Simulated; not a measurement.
In doubt: masses and optical values from hybrid runs of this build are listed as unsure (in some of the runs), which bears on the screening that GW takes from such a start.

Two G0W0 runs on KNbO3 (Amm2).

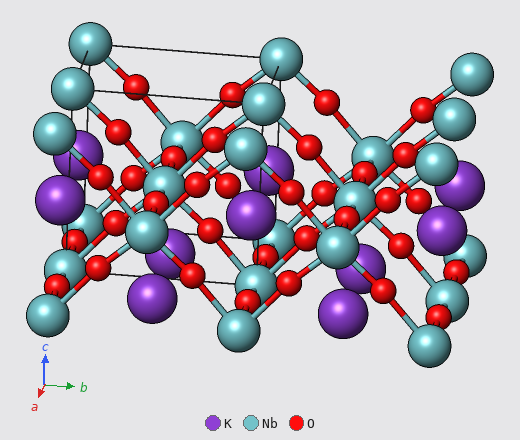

The structure (potassium purple, niobium teal, oxygen red). 2×2×1 conventional cells are drawn. Some periodic images of atoms are drawn too.

```xyz
5
Lattice="3.9710 0.0000 0.0000 0.0000 2.8485 2.8600 0.0000 -2.8485 2.8600" Properties=species:S:1:pos:R:3 pbc="T T T"
K     1.9855    0.0000    2.9223
Nb    0.0000    0.0000   -0.0014
O     1.9855    0.0000    0.1910
O     0.0000    1.4403    1.6129
O     0.0000   -1.4403    1.6129
```

Geometry: measured cell, ions relaxed with LDA. The runs that relaxed it are not among those shown. PAW set soft_2, made with PBE.

The first (start HSE06, 4×4×4 mesh, 512 empty bands, screening to 230 eV; 1 × NVIDIA H100 80GB HBM3 (shared by 6 runs) with 3 threads of AMD EPYC 7R13 (Zen 3), shared host) gave, on its mesh: starting gap 3.34 eV, G0W0 gap 3.83 eV, RPA ε∞ (mean) 4.01, 66 s.

The second gave: starting gap 1.96 eV, G0W0 gap 3.42 eV, RPA ε∞ (mean) 5.29, 36 s.

**Question.** What was changed in the input? Choose among start, files, mesh, bands and cutoff, frequency model or another key.

Changed: start from HSE06 to LDA and frequency model from contour deformation to plasmon pole. A jump of this size in the start, with ε∞ moving the other way, marks another functional. Other changes could give like numbers; this is the one that was made.

Limits: not at the basis limit; no spin-orbit coupling; coarse k mesh.

[Paths, hosts, dates, memory and timing lines, banners, echoed tables and standing remarks are left out of the program output.]

[Logs are printed without paths, hosts, clocks, repeated set-up lines and the standing remarks that a program may print on its own settings, such as how far it seeks lower states.]

[Runs of the session that timed out or met a known fault of the program may be left out.]

[Cells called generated may have been cut or substituted from an entry of the Crystallography Open Database or the Materials Project.]

[Hosts, paths, dates, database ids (printed as entryN), source tags and the programs' standing remarks are cut or masked in the printed files.]
